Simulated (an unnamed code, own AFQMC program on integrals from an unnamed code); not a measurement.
# CH₂Si (singlet): AFQMC on the coupled-cluster ladder at scale of all distances = 0.867, cc-pVDZ

How near does AFQMC come to the top of the ladder for CH₂Si (singlet)?

Program: unnamed code, Gaussian basis, and an in-house AFQMC program on its integrals; all values are calculated. Level of theory: cc-pVDZ, frozen cores. These are calculated values, not measurements.

To be run: PBE (unrestricted); r2SCAN (unrestricted); PBE0 (unrestricted); B3LYP (unrestricted); wB97M-V (unrestricted); B2PLYP (unrestricted); CCSD(T) on RHF; CCSDT(Q) on RHF; Phaseless AFQMC, single-determinant trial on RHF; Free-projection AFQMC, CISD trial on RHF; Free-projection AFQMC, first-order trial on RHF; Phaseless AFQMC, CID trial on RHF; UHF; CCSD(T) on UHF; CCSDT(Q) on UHF; Phaseless AFQMC, CISD trial on UHF; Phaseless AFQMC, single-determinant trial on UHF; Free-projection AFQMC, CISD trial on UHF; Free-projection AFQMC, first-order trial on UHF; Phaseless AFQMC, CID trial on UHF; Free-projection AFQMC, first-order trial on UHF.

8 further runs of the same task are left out: 8 that didn't finish.

## Step 1: The geometry

The geometry derives from a PBE0/def2-TZVP stationary point (not a proven minimum). All distances are scaled together.

4 atoms, charge 0, spin multiplicity 1.

Atoms are counted from 1 here; the program's logs count them from 0.

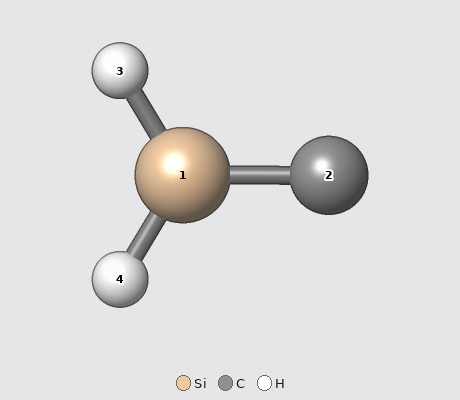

The structure; silicon light orange, carbon grey, hydrogen white; atoms are numbered from 1 in the order of the file.

## Step 2: PBE (unrestricted)

Input file in.yaml:

```yaml
crystal:
  periodic: [false, false, false]
  atoms:
    - {symbol: Si, position_ang: [0.000000, 0.000000, 0.407194]}
    - {symbol: C, position_ang: [0.000000, 0.000000, -1.131340]}
    - {symbol: H, position_ang: [0.000000, 1.102200, 1.067484]}
    - {symbol: H, position_ang: [0.000000, -1.102200, 1.067484]}
basis:
  gaussian: {orbitals: cc-pVDZ}
magnetization: {spin_polarized: true, initial_magnetization: 0}
hamiltonian: {xc: {name: PBE}}
output: {orbitals: {seedname: orbitals}}
```

The run is started by

```console
dft run in.yaml --threads 1 --pin off --events-out ev --progress --plain --max-ram 1382MiB
```

Log, shortened:

```text
Functional definition: PBE
  name "PBE"
  cite "Perdew, Burke & Ernzerhof, Phys. Rev. Lett. 77, 3865 (1996) doi:10.1103/PhysRevLett.77.3865"
  parent pbe
[...]
534 factors; their error is unknown
[...]
mean field -8933.12638254 eV, -328.2863394678 hartree, gradient 2.3e-5 eV, S^2 0.748802; 12 other end points of the search recorded, 0 dependent functions left out
reference -8933.12640852 eV, -328.2863404227 hartree; 11, 11 occupied and 31, 31 virtual orbitals, 534 factors
Total energy: -8933.12640852 eV, -328.2863404227 hartree
```

Run time: 5.5 s. Hardware: 1 thread of Arm Neoverse V2, shared host.

From the report: ⟨S²⟩ of the determinant 0.749 (pure singlet: 0.00). The determinant is far from a pure spin state, so its energy mixes those of several spin states (harmless only where they are near-degenerate, as at dissociation).

## Step 3: r2SCAN (unrestricted)

in.yaml, as its differences from that of step 2:

```diff
@@ -10,3 +10,2 @@
 magnetization: {spin_polarized: true, initial_magnetization: 0}
-hamiltonian: {xc: {name: PBE}}
-output: {orbitals: {seedname: orbitals}}
+hamiltonian: {xc: {name: r2SCAN}}
```

Same command.

Log, shortened:

```text
Functional definition: r2SCAN
  name "r2SCAN"
  cite "Furness, Kaplan, Ning, Perdew & Sun, J. Phys. Chem. Lett. 11, 8208 (2020) doi:10.1021/acs.jpclett.0c02405"
  cite "Furness, Kaplan, Ning, Perdew & Sun, J. Phys. Chem. Lett. 11, 9248 (2020) doi:10.1021/acs.jpclett.0c03077"
  parent r2scan
[...]
534 factors; their error is unknown
[...]
mean field -8937.49538640 eV, -328.4468973984 hartree, gradient 2.5e-5 eV, S^2 0.818266; 12 other end points of the search recorded, 0 dependent functions left out
reference -8937.49539462 eV, -328.4468977004 hartree; 11, 11 occupied and 31, 31 virtual orbitals, 534 factors
Total energy: -8937.49539462 eV, -328.4468977004 hartree
```

Run time: 14 s. Hardware: 1 thread of Arm Neoverse V2, shared host.

From the report: ⟨S²⟩ of the determinant 0.818 (pure singlet: 0.00). The determinant is far from a pure spin state, so its energy mixes those of several spin states (harmless only where they are near-degenerate, as at dissociation).

## Step 4: PBE0 (unrestricted)

in.yaml, as its differences from that of step 3:

```diff
@@ -10,2 +10,3 @@
 magnetization: {spin_polarized: true, initial_magnetization: 0}
-hamiltonian: {xc: {name: r2SCAN}}
+hamiltonian: {xc: {name: PBE0}}
+output: {orbitals: {seedname: orbitals}}
```

The command is unchanged.

Log, shortened:

```text
Functional definition: PBE0
  name "PBE0"
  cite "Adamo & Barone, J. Chem. Phys. 110, 6158 (1999) doi:10.1063/1.478522"
  cite "Perdew, Burke & Ernzerhof, Phys. Rev. Lett. 77, 3865 (1996) doi:10.1103/PhysRevLett.77.3865"
  parent pbe
[...]
402 factors; integrals over basis functions are off by at most 7.7e-4 eV
[...]
mean field -8934.09047869 eV, -328.3217693479 hartree, gradient 1.6e-5 eV, S^2 0.767623; 6 other end points of the search recorded, 0 dependent functions left out
reference -8934.09049814 eV, -328.3217700625 hartree; 11, 11 occupied and 31, 31 virtual orbitals, 402 factors
Total energy: -8934.09049814 eV, -328.3217700625 hartree
```

Run time: 2.9 s. Hardware: 1 thread of Arm Neoverse V2, shared host.

From the report: ⟨S²⟩ of the determinant 0.768 (pure singlet: 0.00). The determinant is far from a pure spin state, so its energy mixes those of several spin states (harmless only where they are near-degenerate, as at dissociation).

## Step 5: B3LYP (unrestricted)

in.yaml, as its differences from that of step 4:

```diff
@@ -10,3 +10,2 @@
 magnetization: {spin_polarized: true, initial_magnetization: 0}
-hamiltonian: {xc: {name: PBE0}}
-output: {orbitals: {seedname: orbitals}}
+hamiltonian: {xc: {name: B3LYP}}
```

Launched as before.

Log, shortened:

```text
Functional definition: B3LYP
  name "B3LYP"
  cite "Stephens, Devlin, Chabalowski & Frisch, J. Phys. Chem. 98, 11623 (1994) doi:10.1021/j100096a001"
  cite "Becke, Phys. Rev. A 38, 3098 (1988) doi:10.1103/PhysRevA.38.3098"
  cite "Lee, Yang & Parr, Phys. Rev. B 37, 785 (1988) doi:10.1103/PhysRevB.37.785"
  cite "Vosko, Wilk & Nusair, Can. J. Phys. 58, 1200 (1980) doi:10.1139/p80-159"
[...]
402 factors; integrals over basis functions are off by at most 7.7e-4 eV
[...]
mean field -8939.49819928 eV, -328.5204994140 hartree, gradient 1.7e-5 eV, S^2 0.710013; 5 other end points of the search recorded, 0 dependent functions left out
reference -8939.49838329 eV, -328.5205061764 hartree; 11, 11 occupied and 31, 31 virtual orbitals, 402 factors
Total energy: -8939.49838329 eV, -328.5205061764 hartree
```

Run time: 2.5 s. Hardware: 1 thread of Arm Neoverse V2, shared host.

From the report: ⟨S²⟩ of the determinant 0.710 (pure singlet: 0.00). The determinant is far from a pure spin state, so its energy mixes those of several spin states (harmless only where they are near-degenerate, as at dissociation).

## Step 6: wB97M-V (unrestricted)

in.yaml, as its differences from that of step 5:

```diff
@@ -10,2 +10,3 @@
 magnetization: {spin_polarized: true, initial_magnetization: 0}
-hamiltonian: {xc: {name: B3LYP}}
+hamiltonian: {xc: {name: wB97M-V}}
+output: {orbitals: {seedname: orbitals}}
```

Same command.

Log, shortened:

```text
Functional definition: wB97M-V
  name "wB97M-V"
  cite "Mardirossian & Head-Gordon, J. Chem. Phys. 144, 214110 (2016) doi:10.1063/1.4952647"
  cite "Becke, J. Chem. Phys. 107, 8554 (1997) doi:10.1063/1.475007"
  cite "Vydrov & Van Voorhis, J. Chem. Phys. 133, 244103 (2010) doi:10.1063/1.3521275"
  # Of w^i u^j: cxij and so on, Table III.
[...]
  gx(w, u) = 1 - cx + cx01*u + cx10*w
[...]
402 factors; integrals over basis functions are off by at most 7.7e-4 eV
142 factors; integrals over basis functions are off by at most 6.2e-6 eV
[...]
mean field -8937.64239631 eV, -328.4522999127 hartree, gradient 2.8e-5 eV, S^2 0.538247; 7 other end points of the search recorded, 0 dependent functions left out
reference -8937.64242730 eV, -328.4523010516 hartree; 11, 11 occupied and 31, 31 virtual orbitals, 402 factors
Total energy: -8937.64242730 eV, -328.4523010516 hartree
```

Wall time 10 s (1 thread of Arm Neoverse V2, shared host).

From the report: ⟨S²⟩ of the determinant 0.538 (pure singlet: 0.00). The determinant is far from a pure spin state, so its energy mixes those of several spin states (harmless only where they are near-degenerate, as at dissociation).

## Step 7: B2PLYP (unrestricted)

in.yaml, as its differences from that of step 6:

```diff
@@ -10,3 +10,3 @@
 magnetization: {spin_polarized: true, initial_magnetization: 0}
-hamiltonian: {xc: {name: wB97M-V}}
-output: {orbitals: {seedname: orbitals}}
+hamiltonian: {xc: {name: B2PLYP}}
+correlation: {electrons: outside_noble_gas}
```

Launched as before.

Log, shortened:

```text
Functional definition: B2PLYP
  name "B2PLYP"
  cite "Grimme, J. Chem. Phys. 124, 034108 (2006) doi:10.1063/1.2148954"
  cite "Becke, Phys. Rev. A 38, 3098 (1988) doi:10.1103/PhysRevA.38.3098"
  cite "Lee, Yang & Parr, Phys. Rev. B 37, 785 (1988) doi:10.1103/PhysRevB.37.785"
[...]
402 factors; integrals over basis functions are off by at most 7.7e-4 eV
[...]
mean field -8932.54449686 eV, -328.2649555637 hartree, gradient 3.6e-6 eV, S^2 0.758262; 10 other end points of the search recorded, 0 dependent functions left out
6 core orbitals not correlated: weight in the atoms' cores, before any rotation towards them, 1.000 or more for the frozen orbitals, at most 0.000 for the correlated occupied ones
reference -8932.54461410 eV, -328.2649598720 hartree; 5, 5 occupied and 31, 31 virtual orbitals, 402 factors
second order -6.08489828 eV of doubles, -0.00000000 eV of singles
Total energy: -8934.18753664 eV, -328.3253361616 hartree
```

It took 3.7 s on 1 thread of Arm Neoverse V2, shared host.

From the report: ⟨S²⟩ of the determinant 0.758 (pure singlet: 0.00). The determinant is far from a pure spin state, so its energy mixes those of several spin states (harmless only where they are near-degenerate, as at dissociation).

## Step 8: CCSD(T) on RHF

in.yaml, as its differences from that of step 7:

```diff
@@ -9,4 +9,3 @@
   gaussian: {orbitals: cc-pVDZ}
-magnetization: {spin_polarized: true, initial_magnetization: 0}
-hamiltonian: {xc: {name: B2PLYP}}
-correlation: {electrons: outside_noble_gas}
+magnetization: {spin_polarized: false}
+correlation: {method: ccsd_t, electrons: outside_noble_gas, hamiltonian_folder: ham}
```

Launched as before.

Log, shortened:

```text
Functional definition: HF
  name "HF"
  cite "Fock, Z. Phys. 61, 126 (1930) doi:10.1007/BF01340294"
  parent pbe
[...]
402 factors; integrals over basis functions are off by at most 7.7e-4 eV
[...]
mean field -8916.30945428 eV, -327.6683287531 hartree, gradient 1.8e-6 eV, S^2 0.000000; 1 other end points of the search recorded, 0 dependent functions left out; unrestricted orbitals would lower it
[...]
reference -8916.30945428 eV, -327.6683287531 hartree; 5, 5 occupied and 31, 31 virtual orbitals, 402 factors
second order -5.11660065 eV of doubles, -0.00000000 eV of singles
cycle   1  -6.24083195 eV  change   -1.5e-3 eV  update   2.2e-3
[...]
cycle   7  -6.24350113 eV  change    9.1e-6 eV  update   8.6e-6
perturbative correction -0.22428124 eV, -0.0082421835 hartree
Total energy: -8922.77723665 eV, -327.9060153711 hartree
```

It took 0.54 s on 1 thread of Arm Neoverse V2, shared host.

From the report: correlation -6.4678 eV; T1 0.022; largest double amplitude 0.12.

This run also writes the integrals to the folder ham.

## Step 9: CCSDT(Q) on RHF

in.yaml, as its differences from that of step 8:

```diff
@@ -10,2 +10,2 @@
 magnetization: {spin_polarized: false}
-correlation: {method: ccsd_t, electrons: outside_noble_gas, hamiltonian_folder: ham}
+correlation: {method: ccsdt_q, electrons: outside_noble_gas}
```

Same command.

Log, shortened:

```text
Functional definition: HF
  name "HF"
  cite "Fock, Z. Phys. 61, 126 (1930) doi:10.1007/BF01340294"
  parent pbe
[...]
794 factors; integrals over basis functions are off by at most 2.0e-7 eV
[...]
mean field -8916.30954212 eV, -327.6683319813 hartree, gradient 1.8e-6 eV, S^2 0.000000; 1 other end points of the search recorded, 0 dependent functions left out; unrestricted orbitals would lower it
[...]
reference -8916.30954212 eV, -327.6683319813 hartree; 5, 5 occupied and 31, 31 virtual orbitals, 794 factors
second order -5.11663453 eV of doubles, -0.00000000 eV of singles
cycle   1  -5.83826583 eV  change   -7.2e-1 eV  update   9.0e-2
[...]
cycle  24  -6.50914275 eV  change   -4.0e-7 eV  update   2.1e-7
perturbative correction -0.01803261 eV, -0.0006626861 hartree
Total energy: -8922.83671748 eV, -327.9082012515 hartree
```

Wall time 3.8 s (1 thread of Arm Neoverse V2, shared host).

From the report: correlation -6.5272 eV; T1 0.023; largest double amplitude 0.16.

## Step 10: Phaseless AFQMC, single-determinant trial on RHF

It reads the integrals that the CCSD(T) run on this determinant wrote.

The run is started by

```console
afqmc ham --method phaseless --trial hf --walkers 140 --populations 1 --least-time 40 --time-step 0.005 --steps-per-block 20 --equilibration-blocks 112 --max-blocks 600 --target-error 0.00114 --factor-cut 1e-05 --seed 1449 --taylor-order 6
```

Log:

```text
orbitals 36  electrons 5 5  factors 277 of 402
reference energy -327.66832875 Eh
CCSD correlation -0.22944414 Eh in 12 cycles, weight of the determinant in the CISD state 0.8585
energy of the start -327.668329 Eh
 block  time / (1/Eh)  mean weight  energy / Eh
     1     0.100  1.0007  -327.709195
     2     0.200  1.0005  -327.745762
     3     0.300  1.0014  -327.771304
     4     0.400  1.0028  -327.793521
     5     0.500  1.0012  -327.806033
     6     0.600  0.9994  -327.817527
     7     0.700  0.9996  -327.823043
     8     0.800  1.0005  -327.832962
     9     0.900  1.0011  -327.849797
    10     1.000  1.0013  -327.859758
    18     1.800  1.0007  -327.889072
    35     3.500  0.9984  -327.882462
    52     5.200  0.9999  -327.914004
    69     6.900  0.9990  -327.920978
    86     8.600  0.9994  -327.901062
   103    10.300  0.9998  -327.899293
   120    12.000  1.0002  -327.935875
   137    13.700  0.9988  -327.894434
   154    15.400  0.9985  -327.897614
   171    17.100  1.0008  -327.904092
   188    18.800  0.9998  -327.909951
   205    20.500  1.0001  -327.932107
   222    22.200  1.0009  -327.898122
   239    23.900  0.9992  -327.890684
   256    25.600  1.0002  -327.895810
   273    27.300  1.0002  -327.924094
   290    29.000  0.9999  -327.866319
   307    30.700  0.9996  -327.898898
   324    32.400  0.9992  -327.908710
   341    34.100  1.0000  -327.894372
   358    35.800  1.0013  -327.893903
   375    37.500  1.0020  -327.902191
   392    39.200  1.0018  -327.909562
   409    40.900  1.0004  -327.903273
   426    42.600  0.9999  -327.901038
   443    44.300  1.0012  -327.923756
   460    46.000  0.9977  -327.884537
   477    47.700  0.9989  -327.893701
   494    49.400  0.9992  -327.904195
   511    51.100  0.9997  -327.905960
   528    52.800  1.0000  -327.914700
   545    54.500  0.9996  -327.925570
   562    56.200  1.0006  -327.927115
   579    57.900  1.0001  -327.909649
   596    59.600  1.0006  -327.951755
   613    61.300  0.9994  -327.912761
   630    63.000  0.9996  -327.928656
   647    64.700  0.9997  -327.922283
   664    66.400  1.0019  -327.907760
   681    68.100  1.0017  -327.917777
   698    69.800  0.9993  -327.944386
blocks merged  error / Eh  count
     1  0.000820  600
     2  0.001079  300
     4  0.001420  150
     8  0.001810  75
    16  0.002190  37
    32  0.002537  18
    64  0.002643  9
energy -327.911308 +/- 0.002537 Eh
```

Energy -8922.9213 ± 0.0690 eV. Caveats: constraint bias not in the error; error above the target.

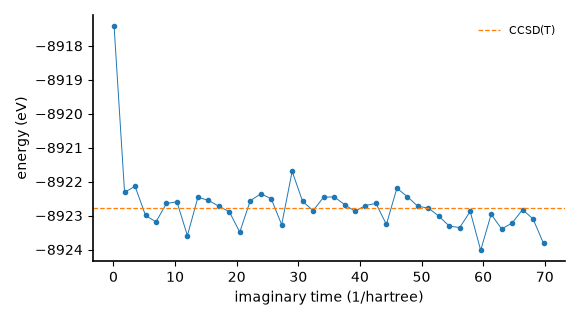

Block energies along the walk.

## Step 11: Free-projection AFQMC, CISD trial on RHF

It reads the integrals that the CCSD(T) run on this determinant wrote.

The run is started by

```console
afqmc ham --method free --trial cisd --walkers 70 --time-step 0.03 --max-blocks 80 --target-error 0.00038 --factor-cut 1e-05 --seed 1810 --times 0,0.21,0.42,0.81,1.2,1.8,2.4,3 --taylor-order 8
```

Log:

```text
orbitals 36  electrons 5 5  factors 277 of 402
reference energy -327.66832875 Eh
CCSD correlation -0.22944414 Eh in 12 cycles, weight of the determinant in the CISD state 0.8585
repeat  energy at the last time / Eh  error
    10  -327.909059  0.001279
    20  -327.907750  0.001028
    30  -327.908159  0.000897
    40  -327.908029  0.000803
    50  -327.908038  0.000716
    60  -327.908377  0.000639
    70  -327.908413  0.000589
    80  -327.908291  0.000540
time / (1/Eh)  energy / Eh  error  mean overlap
  0.00  -327.897646  0.000216  1.1644
  0.21  -327.901658  0.000237  1.1574
  0.42  -327.903803  0.000251  1.1586
  0.81  -327.905236  0.000310  1.1748
  1.20  -327.906079  0.000343  1.1772
  1.80  -327.906767  0.000392  1.2080
  2.40  -327.907713  0.000446  1.1960
  3.00  -327.908291  0.000540  1.1866
energy -327.908291 +/- 0.000540 Eh
```

Energy -8922.8392 ± 0.0147 eV. The run doesn't count as converged. Caveats: remainder of the start not in the error; start not forgotten.

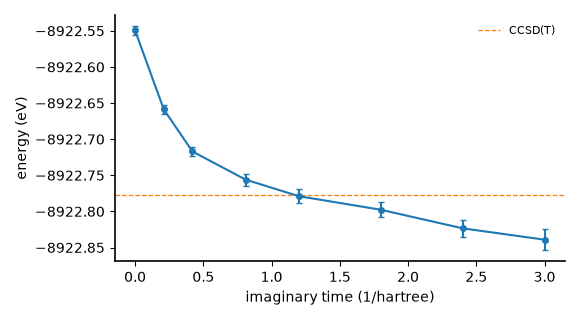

Energy against projection time, with error bars.

## Step 12: Free-projection AFQMC, first-order trial on RHF (settings varied)

It reads the integrals that the CCSD(T) run on this determinant wrote.

The run is started by

```console
afqmc ham --method free --trial mp1 --walkers 100 --time-step 0.02 --max-blocks 60 --target-error 0.00076 --factor-cut 1e-05 --seed 628 --times 0.0,0.4,0.8,1.6,2.4 --taylor-order 8
```

Log:

```text
orbitals 36  electrons 5 5  factors 277 of 402
reference energy -327.66832875 Eh
CCSD correlation -0.22944414 Eh in 12 cycles, weight of the determinant in the CISD state 0.8585
repeat  energy at the last time / Eh  error
    10  -327.910516  0.002246
    20  -327.909452  0.001421
    30  -327.908755  0.001103
    40  -327.908392  0.000902
    50  -327.908385  0.000814
    60  -327.908011  0.000712
time / (1/Eh)  energy / Eh  error  mean overlap
  0.00  -327.898034  0.000383  1.1126
  0.40  -327.903341  0.000446  1.1095
  0.80  -327.905462  0.000474  1.1088
  1.60  -327.906782  0.000526  1.1129
  2.40  -327.908011  0.000712  1.1148
energy -327.908011 +/- 0.000712 Eh
```

Energy -8922.8315 ± 0.0194 eV. Caveats: remainder of the start not in the error.

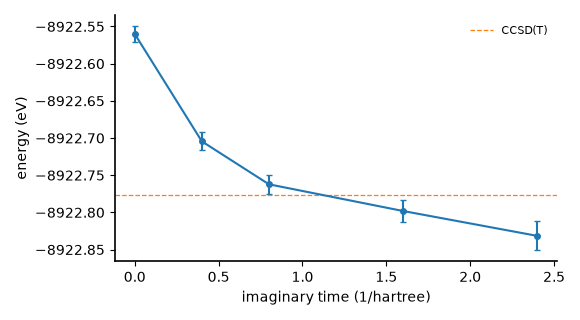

Energy against projection time, with error bars.

## Step 13: Phaseless AFQMC, CID trial on RHF (settings varied)

It reads the integrals that the CCSD(T) run on this determinant wrote.

The run is started by

```console
afqmc ham --method phaseless --trial cid --walkers 10 --populations 1 --least-time 40 --time-step 0.0025 --steps-per-block 10 --equilibration-blocks 120 --max-blocks 800 --target-error 0.00076 --factor-cut 0.001 --seed 7551 --release-times 0.3,0.6,0.9,1.2 --release-step 0.02 --release-every 40 --taylor-order 4
```

Log:

```text
orbitals 36  electrons 5 5  factors 189 of 402
reference energy -327.66832875 Eh
CCSD correlation -0.22942678 Eh in 12 cycles, weight of the determinant in the CISD state 0.8585
energy of the start -327.897752 Eh
 block  time / (1/Eh)  mean weight  energy / Eh
     1     0.025  0.9988  -327.896850
     2     0.050  1.0023  -327.895848
     3     0.075  1.0039  -327.894531
     4     0.100  0.9964  -327.893542
     5     0.125  1.0000  -327.893333
     6     0.150  1.0003  -327.893139
     7     0.175  1.0001  -327.892221
     8     0.200  1.0010  -327.892284
     9     0.225  1.0002  -327.892840
    10     0.250  1.0002  -327.892633
    24     0.600  0.9975  -327.906234
    47     1.175  0.9995  -327.898250
    70     1.750  0.9996  -327.904497
    93     2.325  0.9977  -327.899472
   116     2.900  0.9989  -327.903986
   139     3.475  0.9984  -327.902127
   162     4.050  0.9995  -327.901517
   185     4.625  0.9985  -327.898873
   208     5.200  0.9993  -327.905638
   231     5.775  1.0014  -327.916120
   254     6.350  0.9997  -327.923542
   277     6.925  1.0012  -327.913455
   300     7.500  1.0005  -327.919398
   323     8.075  1.0026  -327.914681
   346     8.650  1.0008  -327.904394
   369     9.225  0.9993  -327.901153
   392     9.800  0.9954  -327.925120
   415    10.375  0.9985  -327.936385
   438    10.950  1.0004  -327.904873
   461    11.525  1.0028  -327.901546
   484    12.100  0.9985  -327.948002
   507    12.675  1.0014  -327.923434
   530    13.250  1.0002  -327.920787
   553    13.825  1.0002  -327.937921
   576    14.400  0.9996  -327.993250
   599    14.975  1.0044  -327.918035
   622    15.550  0.9999  -327.916396
   645    16.125  0.9983  -327.893735
   668    16.700  1.0010  -327.907440
   691    17.275  0.9981  -327.906235
   714    17.850  1.0001  -327.912880
   737    18.425  1.0015  -327.912627
   760    19.000  0.9995  -327.908111
   783    19.575  1.0015  -327.899884
   806    20.150  0.9982  -327.907040
   829    20.725  0.9991  -327.907000
   852    21.300  1.0011  -327.902036
   875    21.875  0.9995  -327.899980
   898    22.450  1.0011  -327.901662
blocks merged  error / Eh  count
     1  0.000711  800
     2  0.000911  400
     4  0.001277  200
     8  0.001551  100
    16  0.002141  50
    32  0.002577  25
    64  0.003348  12
released: time / (1/Eh)  energy / Eh  error  mean overlap
  0.30  -327.911272  0.002133  0.9820
  0.60  -327.909574  0.002606  0.9635
  0.90  -327.911060  0.002084  0.9703
  1.20  -327.909071  0.001905  0.9364
energy -327.911790 +/- 0.002577 Eh
```

Energy -8922.9344 ± 0.0701 eV. The run doesn't count as converged. Caveats: constraint bias not in the error; error not settled; error above the target. The error still grows with block length (0.0582 to 0.0911 eV), so the bar may be too small.

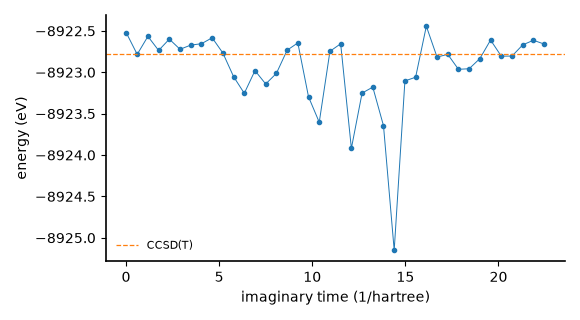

Block energies along the walk.

[end of part 1 of 2]
